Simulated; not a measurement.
**Single-point calculation, with input and output: CuI**

System: CuI (R-3m, 4 atoms in the cell).
Method: DFT PBE, scalar-relativistic, plane waves, PAW, spin-polarised.

The structure derives from an entry of the Crystallography Open Database. Figures and captions count atoms from 1; the log counts them from 0 in places.

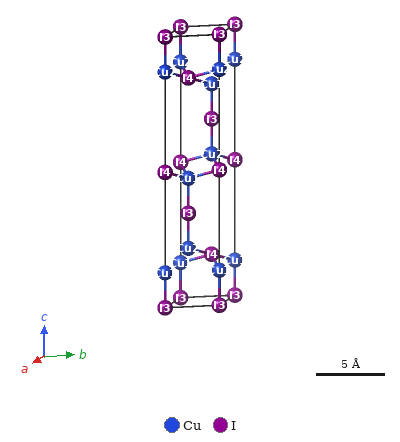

*The structure as given in the input (ball-and-stick view of the cell 3 times as large as that of the calculation, set on its symmetry axes, seen slightly off an axis; atoms are numbered from 1 in the order of the input).*

### Input
```yaml
crystal:
  lattice:
    - [-2.0775, 3.5983355527, 0.0]
    - [-4.155, 0.0, 0.0]
    - [-2.0775, 1.1994451842, 6.8266666667]
  atoms:
    - { symbol: Cu, position: [0.8707, 0.8707, 0.3879], spin: 1.0 }
    - { symbol: Cu, position: [0.1293, 0.1293, 0.6121], spin: 1.0 }
    - { symbol: I, position: [0.0, 0.0, 0.0] }
    - { symbol: I, position: [0.5, 0.5, 0.5] }
magnetization:
  spin_polarized: true
basis:
  ecutwfc: 420
  fft_grid_basis: typed
kpoints:
  mp_grid: { grid: [9, 9, 8] }
hamiltonian:
  xc: pbe
scf:
  occupations: { method: gaussian, width: 0.05 }
output:
  forces: true
  stress: true
  eigenvalues: true
  bader: true
  write_density: true
  volumetric_format: npy
  populations: true
  elf: true
```

Machine: 2 threads of Arm Neoverse V2, 24 GiB of memory available, shared host.

Launch command:
```bash
dft run input.yaml --threads 2 --pin off --max-ram 4096MiB --backend cpu --events-out ev --progress --plain --runs-dir out
```

### The program's output
```
Warning: crystal.symmetry: narrowed to the stabiliser of the k-point mesh — unitary ops 12 → 4; excluded 8 operations that carry a point of the 9×9×8 mesh (shift [0, 0, 0]) off the mesh (the run samples exactly the mesh kpoints.mp_grid names, as under crystal.symmetry.detect: false, and its converged state has the mesh's symmetry, not the crystal's; ε∞, the Born charges and the force constants of a linear response (`dielectric:` by the response, `phonons.method: dfpt`) are averaged over those of the crystal's operations that the state keeps within a tolerance, where `mesh_tensors`, `unaveraged_element` or `gamma_mean_max_change_ev_ang2` stands beside them; a row that `dielectric.field_direction` solves alone is averaged likewise, with nothing beside; a Γ-centred mesh of equal divisions is mapped onto itself by every operation and keeps the whole group, as does a half-shifted one under kpoints.further_shifts: images)
Engine: dft, aarch64-unknown-linux-gnu
Pseudopotentials: kind: paw
Pseudopotential: Cu, paw, valence charge 19, recommended cutoff 420 eV (normal), Cu.paw
Pseudopotential: I, paw, valence charge 17, recommended cutoff 420 eV (normal), I.paw
Functional definition: PBE
  parameter kappa = 0.804
  parameter beta = 0.06672455060314922
  exchange = pbe_x(kappa = kappa, mu = beta*pi^2/3)
  correlation = pbe_c(beta = beta)
Crystal: 4 atoms, lattice volume = 102.066 Å³
Basis set: ecut = 420 eV, 1949 PW (Γ), exchange–correlation on 60×60×100 points (8 copies of the dense FFT grid, shifted against one another)
Bands: 45, of which v1, the nominal top of the filled ones, is band 36 counted from 1 (35 counted from 0)
Symmetry: 4 space group operations
k-points: 185 of 648
Non-local potential: Cu, projectors of the file, l = 0: 3, l = 1: 2, l = 2: 3, l = 3: 1
Non-local potential: I, projectors of the file, l = 0: 2, l = 1: 2, l = 2: 2, l = 3: 2
PAW form: soft (Blöchl's): semilocal exchange-correlation on the pseudo side does not see the compensation charge
PAW one-centre angular grid: Cu, 590 points (default); XC on 64 Gauss nodes
PAW one-centre angular grid: I, 590 points (default); XC on 64 Gauss nodes
Initial density: superposition of atomic densities (chi_scale 0.1, normalization cell, long waves kept (reshape's long-wave potential 0.21 eV rms))
Starting moments: Σ|m| = 2 μB on 2 of 4 sites
Initial wavefunctions: pseudopotential atomic-orbital guess
Functional: x = pbe(κ = 0.804, μ = 0.2195149727645171), c = pbe(β = 0.06672455060314922)
SCF iter   1: F=—  HF=-28276.103653 eV  |F-HF|=—  |Δ(HF+E_count)|=         —  Δρ=9.47e-2 (↑3.76e-2 ↓9.47e-2)  dr2=5.29e0  dr2_m=3.83e0  M=0.086 μB ∫|m|=0.179 μB  β_m=0.30  ethr=3.10e-3  ⟨swp⟩=8.8  Hψ=76658  notcnv=0  defer=47
preconditioner: auto → none  [metal: Δε(μ)=0.002 eV  Ē_g=11.027 eV  σ=0.050 eV  W_gap=0.02  n_scr=28 (ndim 8)  ℏωp=22.1 eV  f_vac=0.152  D(μ)=1.79/eV (n_scr^D=8)  sad-step TF]
SCF iter   2: F=—  HF=-28275.349860 eV  |F-HF|=—  |Δ(HF+E_count)|=   7.54e-1  Δρ=4.94e-2 (↑4.44e-2 ↓4.94e-2)  dr2=1.28e0  dr2_m=1.92e0  M=0.041 μB ∫|m|=0.190 μB  β_m=0.30  ethr=3.10e-3  ⟨swp⟩=2.2  Hψ=26640  notcnv=0  defer=1354
SCF iter   3: F=—  HF=-28275.062619 eV  |F-HF|=—  |Δ(HF+E_count)|=   2.87e-1  Δρ=3.44e-2 (↑3.24e-2 ↓3.44e-2)  dr2=1.70e-1  dr2_m=1.02e0  M=0.012 μB ∫|m|=0.164 μB  β_m=0.30  ethr=1.78e-3  ⟨swp⟩=3.2  Hψ=29439  notcnv=0  defer=1366
SCF iter   4: F=—  HF=-28275.106932 eV  |F-HF|=—  |Δ(HF+E_count)|=   4.43e-2  Δρ=2.61e-2 (↑2.61e-2 ↓2.19e-2)  dr2=1.52e-2  dr2_m=5.34e-1  M=0.010 μB ∫|m|=0.133 μB  β_m=0.30  ethr=2.37e-4  ⟨swp⟩=3.0  Hψ=27600  notcnv=0  defer=1380
SCF iter   5: F=—  HF=-28275.159215 eV  |F-HF|=—  |Δ(HF+E_count)|=   5.23e-2  Δρ=1.95e-2 (↑1.95e-2 ↓1.55e-2)  dr2=1.02e-2  dr2_m=2.85e-1  M=0.006 μB ∫|m|=0.105 μB  β_m=0.30  ethr=2.11e-5  ⟨swp⟩=2.0  Hψ=26417  notcnv=0  defer=1392
SCF iter   6: F=—  HF=-28275.198252 eV  |F-HF|=—  |Δ(HF+E_count)|=   3.90e-2  Δρ=1.41e-2 (↑1.41e-2 ↓1.15e-2)  dr2=6.22e-3  dr2_m=1.53e-1  M=0.005 μB ∫|m|=0.082 μB  β_m=0.30  ethr=1.42e-5  ⟨swp⟩=2.0  Hψ=30472  notcnv=0  defer=1392
SCF iter   7: F=—  HF=-28275.207335 eV  |F-HF|=—  |Δ(HF+E_count)|=   9.08e-3  Δρ=9.62e-3 (↑9.62e-3 ↓9.19e-3)  dr2=4.58e-4  dr2_m=8.27e-2  M=0.004 μB ∫|m|=0.064 μB  β_m=0.30  ethr=8.65e-6  ⟨swp⟩=1.6  Hψ=21352  notcnv=0  defer=1390
Mixer restart at iter 7: flushing history
spin-set hold released at iteration 7 (site moments contracting): the magnetisation degrees of freedom join the quasi-Newton model from the next iteration; the mixer history was flushed
SCF iter   8: F=—  HF=-28275.211657 eV  |F-HF|=—  |Δ(HF+E_count)|=   4.32e-3  Δρ=6.97e-3 (↑6.90e-3 ↓6.97e-3)  dr2=2.24e-5  dr2_m=4.50e-2  M=0.003 μB ∫|m|=0.049 μB  β_m=0.65  ethr=6.37e-7  ⟨swp⟩=2.2  Hψ=23896  notcnv=0  defer=1390
SCF iter   9: F=—  HF=-28275.218863 eV  |F-HF|=—  |Δ(HF+E_count)|=   7.21e-3  Δρ=1.72e-3 (↑1.72e-3 ↓1.43e-3)  dr2=7.29e-3  dr2_m=2.56e-5  M=-0.000 μB ∫|m|=0.007 μB  β_m=0.46  ethr=3.11e-8  ⟨swp⟩=3.8  Hψ=40818  notcnv=0  defer=1390
SCF iter  10: F=—  HF=-28275.217027 eV  |F-HF|=—  |Δ(HF+E_count)|=   1.84e-3  Δρ=3.18e-4 (↑2.45e-4 ↓3.18e-4)  dr2=1.97e-4  dr2_m=1.43e-5  M=-0.000 μB ∫|m|=0.007 μB  β_m=0.43  ethr=3.11e-8  ⟨swp⟩=3.9  Hψ=40521  notcnv=0  defer=1388
SCF iter  11: F=—  HF=-28275.217010 eV  |F-HF|=—  |Δ(HF+E_count)|=   1.72e-5  Δρ=8.98e-5 (↑8.98e-5 ↓8.82e-5)  dr2=9.10e-6  dr2_m=6.57e-6  M=-0.000 μB ∫|m|=0.005 μB  β_m=0.46  ethr=3.11e-8  ⟨swp⟩=2.3  Hψ=32343  notcnv=0  defer=1387
SCF iter  12: F=—  HF=-28275.217004 eV  |F-HF|=—  |Δ(HF+E_count)|=   5.62e-6  Δρ=6.75e-5 (↑5.08e-5 ↓6.75e-5)  dr2=2.70e-6  dr2_m=2.63e-6  M=-0.000 μB ∫|m|=0.003 μB  β_m=0.62  ethr=1.26e-8  ⟨swp⟩=2.3  Hψ=24484  notcnv=0  defer=1387
SCF iter  13: F=—  HF=-28275.217011 eV  |F-HF|=—  |Δ(HF+E_count)|=   6.85e-6  Δρ=1.64e-5 (↑1.64e-5 ↓1.38e-5)  dr2=4.38e-8  dr2_m=2.10e-7  M=0.000 μB ∫|m|=0.001 μB  β_m=0.70  ethr=1.39e-10  ⟨swp⟩=11.9  Hψ=96880  notcnv=0
SCF iter  14: F=—  HF=-28275.217012 eV  |F-HF|=—  |Δ(HF+E_count)|=   5.76e-7  Δρ=3.94e-6 (↑3.94e-6 ↓3.48e-6)  dr2=7.92e-10  dr2_m=1.28e-8  M=0.000 μB ∫|m|=0.000 μB  β_m=0.82  ethr=6.08e-11  ⟨swp⟩=5.4  Hψ=61714  notcnv=0
SCF iter  15: F=—  HF=-28275.217012 eV  |F-HF|=—  |Δ(HF+E_count)|=   3.35e-8  Δρ=8.99e-7 (↑3.69e-7 ↓8.99e-7)  dr2=5.14e-10  dr2_m=2.91e-10  M=0.000 μB ∫|m|=0.000 μB  β_m=0.79  ethr=1.10e-12  ⟨swp⟩=4.1  Hψ=45157  notcnv=0
SCF iter  16: F=-28275.217012 eV  HF=-28275.217012 eV  |F-HF|=2.91e-11  |Δ(HF+E_count)|=  4.44e-10  Δρ=1.24e-7 (↑9.46e-8 ↓1.24e-7)  dr2=5.08e-11  dr2_m=4.87e-12  M=0.000 μB ∫|m|=0.000 μB  ethr=1.00e-12  ⟨swp⟩=3.0  Hψ=34645  notcnv=0
SCF 1 converged in 16 iterations: F = -28275.217012 eV  dr2 = 5.08e-11
  greatest PAW one-centre occupation: 1.000 electrons in one spin orbital (limit 2), on the Cu atom at site 1 (counted from 0), in its partial waves of l = 0
```

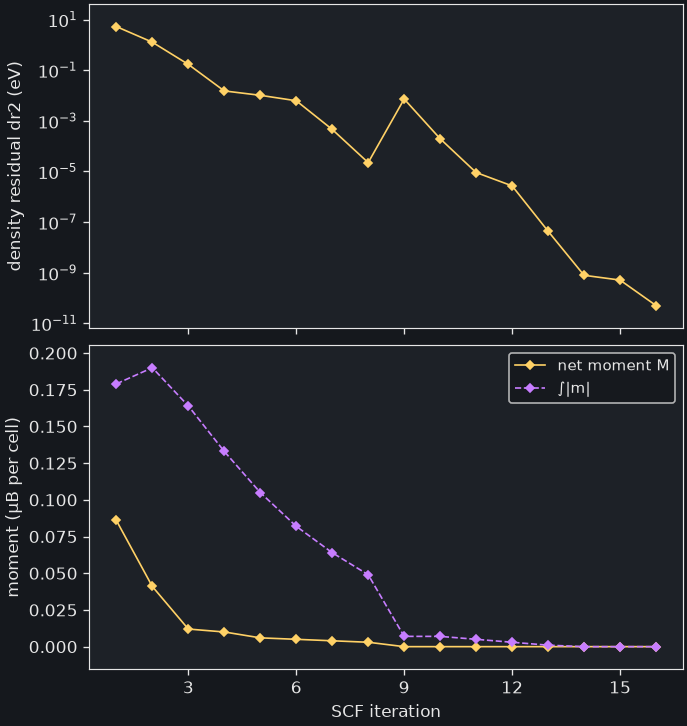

*Convergence of the self-consistent field: density residual dr2 and magnetic moment against the SCF iteration.*

The residual comes down, with one marked jump up, by a factor of about 300, at step 9. The net moment stays at 0.0 μB per cell, and ∫|m| falls to zero.

```
WARN: the starting moments were not kept: the SCF closed with an absolute magnetisation of 3.8e-6 μB, where they sum to 2 μB in size (2 sites). That is at most 0.1 of that sum. Measured as dr2_m measures the in/out step, that magnetisation stands 1.9e-12 eV from none, at or under the dr2_threshold of 1.0e-7 eV: it is no larger than a step whose dr2_m would equal this threshold. The system may hold no moment; this SCF shows only that its start led to no more than that. To try another start: raise the starting moments (crystal.atoms[].spin, magnetization.per_species, magnetization.initial_magnetization, or on a non-collinear deck that types none of these the spinor_matrix: blocks that start its atoms; where the total moment is fixed, keep their sum and leave initial_magnetization as it is; typed ones take the place of any that the run laid by itself, positive ones on a crystal's lanthanoids without a Hubbard term where scf.initial_density.shell_occupations: [] is typed) or, if the notice of its spin-set hold's release reads "site moments contracting" or "site moments show no strong build", lengthen the hold (scf.mixing.spin_hold: { on: { confirm: 4 } }). Each may lead to a state that holds a moment. A second SCF, from the converged charge density, with the starting moments and any scf.initial_density.shell_occupations laid on it anew, would have followed, and was not run: the deck does not ask for one (magnetization.retry_lost_moments is false, the default). To let it run, set magnetization.retry_lost_moments: true and run the deck again, where that key's refused combinations let it; where memory then withholds it, that run's warning says so.
SCF converged after 16 iterations
Magnetization: 0.0000 μB (36.0000 up, 36.0000 down)
Absolute magnetization: 0.0000 μB (∫|ρ↑−ρ↓|, with the PAW one-centre terms)
Spin contamination: 0.0000 ħ² per cell (⟨S²⟩ above its minimum at these occupations)
Per-site moments (μB) at R_I (Å): [(2.0430511940436668e-7, 1.0386740295684969), (2.0430511936903466e-7, 1.038674029568497), (4.0471903192512427e-7, 1.0923264000053337), (3.452760683913892e-7, 1.0386740295684969)]
Free energy (F): -28275.217012 eV
Harris-Foulkes:  -28275.217012 eV  (|F-HF|=2.91e-11)
Internal energy: -28275.216526 eV  (E = F + TS)
E sigma→0 (E₀):  -28275.216769 eV
Entropy (-TS):   -0.000486 eV (-0.122 meV/atom)
Fermi energy:    9.259541 eV
--- Per-component energies (eV) ---
  E_band       = -1706.406926
  E_kinetic    = 982.583575
  E_local      = -16637.319931  (includes V_loc(G=0)·N_el)
  E_nonlocal   = 622.961565
  E_hartree    = 7793.798128
  E_xc         = -433.057900
  E_vxc        = -485.657948  (∫ρ·V_xc dr)
  E_paw        = -12980.172068  (= ΣΔE_a)
  E_vpaw       = -1776.570861  (= ΣTr[D̂ρ^β])
  E_aug_tail   = 0.000565  (compensation charges beyond the density's cutoff)
  E_ewald      = -7624.010459
  E_smearing   = -0.000486  (= −TS)
  E_closure    = -0.000000  (closes the sum)
  Σ components = -28275.217012   (vs F -28275.217012, Δ=0.00e0)
--- Forces (eV/Å), atoms counted from 1 ---
  atom   1  Cu     0.00000544    -0.00000314    -1.04376909
  atom   2  Cu    -0.00000544     0.00000314     1.04376909
  atom   3  I      0.00000000     0.00000000     0.00000000
  atom   4  I      0.00000000     0.00000000     0.00000000
  max |Σ_I F_I| component: 3.94e-31 eV/Å
--- Stress (GPa, compression-positive) ---
       10.432304      -0.000002      -0.000005
       -0.000002      10.432302       0.000003
       -0.000005       0.000003      -0.438961
  P = ⅓ Tr σ = 6.8085 GPa (68.085 kbar)
--- Band table (eV; the first three rows and the last of 370) ---
  k-point 0 ↑: bands = ["-103.6244", "-103.6229", "-61.0924", "-61.0924", "-61.0849", "-61.0849", "-60.9222", "-60.9164", "-38.0193", "-38.0193", "-37.8745", "-37.8745", "-37.8310", "-35.0326", "-34.9697", "-34.9697", "-34.8074", "-34.8074", "-6.5741", "-2.8597", "2.9875", "2.9875", "2.9966", "5.0333", "5.4333", "5.4333", "6.2132", "6.2132", "6.3744", "6.3744", "6.5173", "8.2620", "8.2620", "8.7055", "8.8078", "9.2831", "9.2831", "11.9384", "11.9384", "13.0554", "15.1350", "15.2304", "16.6272", "17.0170", "17.0170"]
  k-point 1 ↑: bands = ["-103.6244", "-103.6230", "-61.0924", "-61.0924", "-61.0849", "-61.0849", "-60.9223", "-60.9164", "-38.0193", "-38.0193", "-37.8745", "-37.8745", "-37.8310", "-35.0326", "-34.9697", "-34.9697", "-34.8074", "-34.8074", "-6.5722", "-2.8703", "2.9875", "2.9875", "3.0531", "5.0058", "5.4312", "5.4312", "6.2087", "6.2087", "6.3872", "6.3872", "6.5425", "8.2743", "8.2743", "8.3422", "9.0784", "9.2306", "9.2306", "12.0053", "12.0053", "13.1774", "14.8165", "15.4256", "16.8086", "17.0815", "17.0815"]
  k-point 2 ↑: bands = ["-103.6244", "-103.6230", "-61.0924", "-61.0924", "-61.0849", "-61.0849", "-60.9223", "-60.9164", "-38.0193", "-38.0193", "-37.8745", "-37.8745", "-37.8310", "-35.0326", "-34.9697", "-34.9697", "-34.8074", "-34.8074", "-6.5677", "-2.8958", "2.9873", "2.9873", "3.2000", "4.9296", "5.4261", "5.4261", "6.2001", "6.2001", "6.4162", "6.4162", "6.6195", "7.9014", "8.3091", "8.3091", "9.1040", "9.1040", "9.2837", "12.1644", "12.1644", "13.4634", "14.5369", "15.5501", "16.9177", "17.2721", "17.2721"]
  k-point 184 ↓: bands = ["-103.6239", "-103.6235", "-61.0932", "-61.0905", "-61.0871", "-61.0842", "-60.9201", "-60.9184", "-38.0197", "-38.0187", "-37.8748", "-37.8745", "-37.8304", "-35.0322", "-34.9699", "-34.9697", "-34.8073", "-34.8067", "-5.9141", "-2.5522", "1.1508", "2.7729", "4.2563", "5.0067", "5.5205", "5.6225", "5.7576", "5.8333", "6.0355", "6.2749", "6.3724", "6.5337", "6.8686", "7.2150", "7.2293", "8.3764", "10.9672", "13.1978", "13.6127", "14.7534", "15.9040", "16.3210", "16.6448", "16.8322", "17.3817"]
--- Löwdin populations: 4 sites ---
  site symbol       q [e]    m [muB]
     0     Cu     18.5087    -0.0000
     1     Cu     18.5087    -0.0000
     2      I     17.4732     0.0000
     3      I     17.0962     0.0000
  spilling = 0.005739 (of n_electrons = 72.000000)
--- Bader charges: 4 sites ---
  site symbol  charge [e]  shift [e]    m [muB]
     0     Cu      0.3131     0.0032     0.0000
     1     Cu      0.3131     0.0032     0.0000
     2      I     -0.4319     0.0017     0.0000
     3      I     -0.1943     0.0047     0.0000
  estimated error of the sums over rays = 3.0e-4 e
```

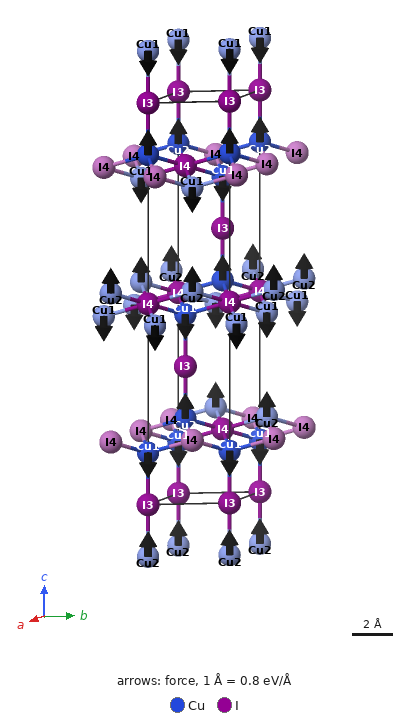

*Forces on the atoms as black arrows (ball-and-stick view of the cell 3 times as large as that of the calculation, set on its symmetry axes, seen slightly off an axis; neighbours outside the cell are drawn fainter; atoms are numbered from 1 in the order of the input).*

The largest act on Cu1, Cu2 (1.04 eV/Å). The geometry is not a stationary point of this energy.

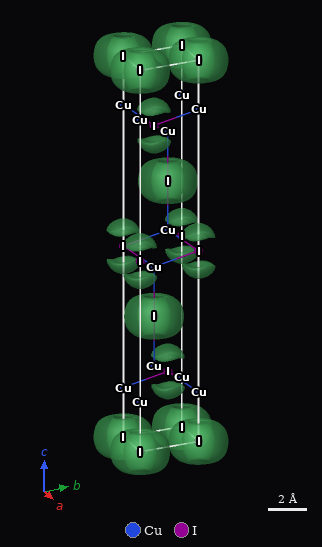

*Isosurface of the ELF at 0.65 (green), seen slightly off an axis. Only the valence region is drawn (cores and ρ < 0.01 e/Å³ removed). Sticks mark near contacts. The outline is the cell set on symmetry axes.*

Along the contacts the grid gives the following. Cu–I (2.52 Å): the ELF is about 0.45 at the midpoint. Cu–I (2.65 Å): the ELF is about 0.50 at the midpoint. The fields are those of the smooth PAW valence density.

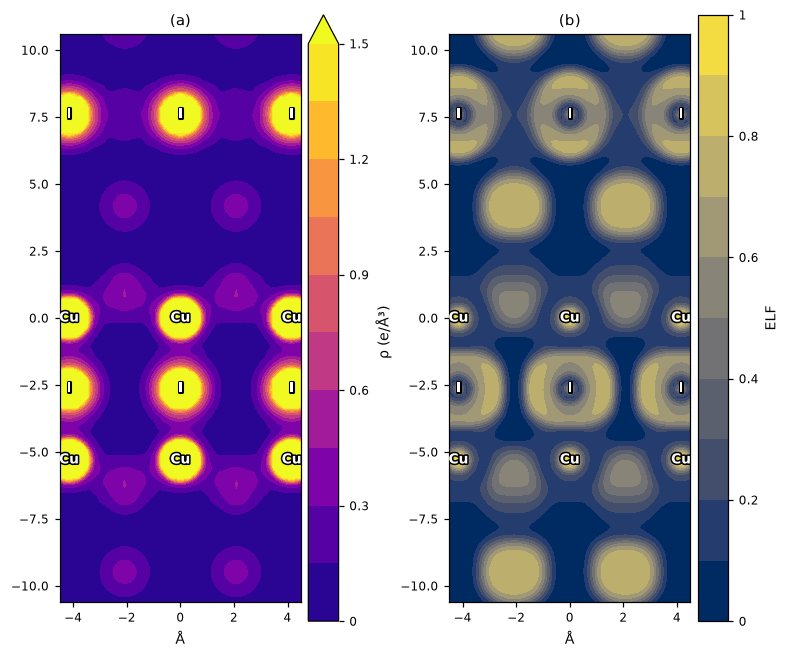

*(a) valence pseudo-density; (b) electron localisation function on the (100) plane of the conventional cell.*

The section cuts through Cu and I sites. Cu–I (2.65 Å): ρ is about 0.36 e/Å³ halfway; the ELF is about 0.50 at the midpoint. Away from the nuclei the density in this plane falls to 0.006 e/Å³ at its lowest. The strong features right at Cu lie inside the PAW spheres (semicore, d or f shells) and say nothing about bonding.

### Summary

- outcome: converged
- space group (tolerance 0.01 Å): R-3m (166)
- electrons treated: 72
- free energy: −28275.2170 eV
- Fermi energy: 9.260 eV
- gap on the k-point mesh: none (metallic)
- net moment of the cell: 0.00 μB
- integrated absolute moment: 0.00 μB
- pressure: 6.81 GPa
- largest force (length of the vector): 1.044 eV/Å
- wall time: 98 s (CPU time 3.2 min)
- peak memory: 1.2 GiB

Warnings of the run: some starting moments were not kept; the k-point mesh lowers the symmetry that the run can use.
